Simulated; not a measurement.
# A series of single points on LiH

System: LiH (2 atoms in the cell).
Method: DFT r2SCAN, scalar-relativistic, plane waves, PAW, no spin polarisation.

The 5 runs differ only in the geometry, by a strain of the cell at fixed fractional positions. Against run 3, the strain is εxx = η and εyy = η. The structure derives from an entry of the Crystallography Open Database.

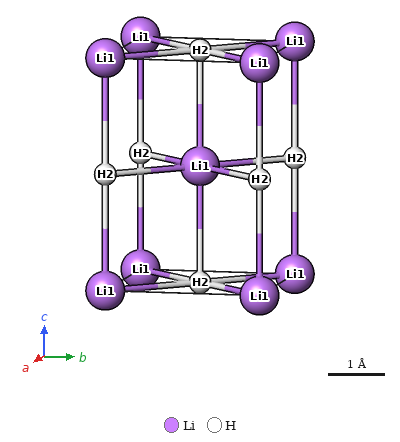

Figure 1. The structure of run 3 (ball-and-stick view of the cell 2 times as large as that of the calculation, set on its symmetry axes, seen slightly off an axis; atoms are numbered from 1 in the order of the input). An atom can appear more than once, as a periodic image.

**Input of run 3**
```yaml
crystal:
  lattice:
    - [0.0, 2.0325, 2.134125]
    - [2.0325, 0.0, 2.134125]
    - [2.0325, 2.0325, 0.0]
  atoms:
    - { symbol: Li, position: [0.0, 0.0, 0.0] }
    - { symbol: H, position: [0.5, 0.5, 0.5] }
basis:
  ecutwfc: 500
kpoints:
  mp_grid: { grid: [10, 10, 10] }
hamiltonian:
  xc: r2scan
scf:
  occupations: { method: gaussian, width: 0.05 }
output:
  forces: true
  stress: true
  eigenvalues: true
```

Command:
```bash
dft run input.yaml --threads 1 --pin off --max-ram 2560MiB --backend cpu --events-out ev --progress --plain --runs-dir out
```

Run 4 differs from it as follows:
```diff
-    - [0.0, 2.0325, 2.134125]
-    - [2.0325, 0.0, 2.134125]
-    - [2.0325, 2.0325, 0.0]
+    - [0.0, 2.0833125, 2.134125]
+    - [2.0833125, 0.0, 2.134125]
+    - [2.0833125, 2.0833125, 0.0]
```

**Results, with one run withheld**

```tsv
run	strain parameter η (%)	free energy per atom, from the lowest run given (meV)	pressure (GPa)	gap on the mesh (eV)
1	−5.0000	4.44	0.97	2.50
2	−2.5000	0.00	−1.12	2.84
3	0.0000	2.49	−2.76	3.15
4	2.5000	?	?	?
5	5.0000	23.17	−5.02	3.72
```

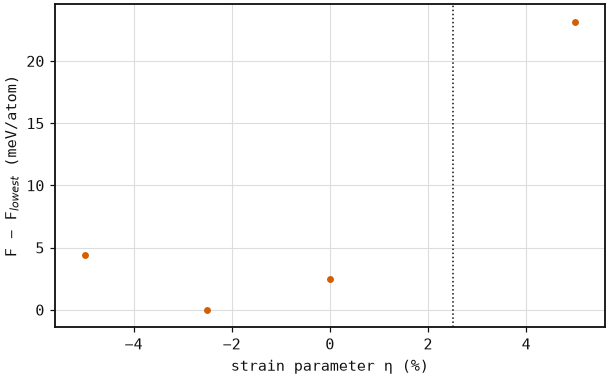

Figure 2. Free energy per atom of the runs given; the dotted line marks run 4.

Estimate the energy of run 4 from the others.

A quadratic polynomial in the coordinate, fitted to the 4 runs given, misses them by at most 0.37 meV per atom. With x = η + 0.6250, it reads F = 1.2106 + 1.3142 x + 0.46185 x² (meV per atom). At run 4 it gives 9.83 meV per atom, and the run itself gives 10.59. The fit has its minimum at η = −2.0478 %. The fit misses that run by 0.76 meV per atom. The gap on the mesh goes, without turning, from 2.50 eV in run 1 to 3.72 eV in run 5; run 4 has 3.45 eV. These are gaps of this functional on this mesh, which can miss the band edges; they aren't the measured gap.

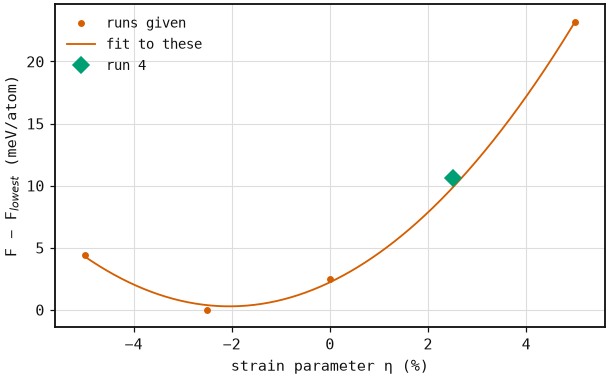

Figure 3. The fit and the withheld run.

**Output, shortened to warnings, some set-up lines, iterations and results (run 4)**
```
Basis set: ecut = 500 eV, 475 PW (Γ), exchange–correlation on 96×96×96 points (64 copies of the dense FFT grid, shifted against one another)
Symmetry: 16 space group operations
k-points: 102 of 1000
Initial density: superposition of atomic densities (neutral atoms: chi_scale 0, normalization atom), corrected by the library's trained network
[...]
SCF iter   1: F=—  HF=-221.946560 eV  |F-HF|=—  |Δ(HF+E_count)|=         —  Δρ=3.38e-3  dr2=1.67e-3  dr2_τ=1.29e-3  ethr=1.77e-3  ⟨swp⟩=5.2  Hψ=5017  notcnv=0
SCF iter   2: F=—  HF=-221.980302 eV  |F-HF|=—  |Δ(HF+E_count)|=   3.37e-2  Δρ=2.46e-3  dr2=1.20e-3  dr2_τ=9.14e-6  ethr=4.18e-5  ⟨swp⟩=2.0  Hψ=2040  notcnv=0
SCF iter   3: F=—  HF=-221.980744 eV  |F-HF|=—  |Δ(HF+E_count)|=   4.42e-4  Δρ=1.68e-3  dr2=5.19e-4  dr2_τ=7.06e-6  ethr=3.00e-5  ⟨swp⟩=2.0  Hψ=1122  notcnv=0
SCF iter   4: F=—  HF=-221.980752 eV  |F-HF|=—  |Δ(HF+E_count)|=   7.97e-6  Δρ=4.51e-4  dr2=3.27e-5  dr2_τ=5.81e-7  ethr=1.30e-5  ⟨swp⟩=2.2  Hψ=749  notcnv=0
SCF iter   5: F=—  HF=-221.980750 eV  |F-HF|=—  |Δ(HF+E_count)|=   2.07e-6  Δρ=4.61e-5  dr2=4.54e-7  dr2_τ=3.54e-9  ethr=8.17e-7  ⟨swp⟩=2.0  Hψ=714  notcnv=0
SCF iter   6: F=-221.980750 eV  HF=-221.980750 eV  |F-HF|=1.03e-8  |Δ(HF+E_count)|=   1.77e-7  Δρ=1.73e-5  dr2=6.23e-8  dr2_τ=3.52e-10  ethr=2.50e-9  ⟨swp⟩=4.0  Hψ=2993  …
SCF 1 converged in 6 iterations: F = -221.980750 eV  dr2 = 6.23e-8
SCF converged after 6 iterations
Free energy (F): -221.980750 eV
Harris-Foulkes:  -221.980750 eV  (|F-HF|=1.03e-8)
Internal energy: -221.980750 eV  (E = F + TS)
E sigma→0 (E₀):  -221.980750 eV
Fermi energy:    1.545490 eV
--- Per-component energies (eV) ---
  E_band       = -96.462192
  E_kinetic    = 35.196384
  E_local      = -130.041760  (includes V_loc(G=0)·N_el)
  E_nonlocal   = -31.903345
  E_hartree    = 36.554006
  E_xc         = -19.673258
  E_vxc        = -27.610439  (∫ρ·V_xc dr)
  E_paw        = -22.324831  (= ΣΔE_a)
  E_vpaw       = -16.604345  (= ΣTr[D̂ρ^β])
  E_aug_tail   = -0.000535  (compensation charges beyond the density's cutoff)
  E_vtau       = 1.393800  (kinetic-family band-sum trace: ∫τ·v_τ [+ j·A + Jᵃ·Aᵃ] dr)
  E_ewald      = -89.787412
  E_smearing   = -0.000000  (= −TS)
  E_closure    = 0.000000  (closes the sum)
  Σ components = -221.980750   (vs F -221.980750, Δ=0.00e0)
--- Forces (eV/Å), atoms counted from 1 ---
  atom   1  Li    -0.00000000     0.00000000     0.00000000
  atom   2  H      0.00000000    -0.00000000     0.00000000
  max |Σ_I F_I| component: 7.40e-31 eV/Å
--- Stress (GPa, compression-positive) ---
       -3.727304       0.000000       0.000000
        0.000000      -3.727304       0.000000
        0.000000       0.000000      -4.653210
  P = ⅓ Tr σ = -4.0359 GPa (-40.359 kbar)
```

Time and hardware: 5 timed runs behind this (r2SCAN single point; inputs of 2 atoms) took 1.6 to 2.8 s of wall time each (median 2.4 s), on one thread of virtual AMD Turin (Zen 5). The hosts were shared, so the times are rough. The program was a development build.
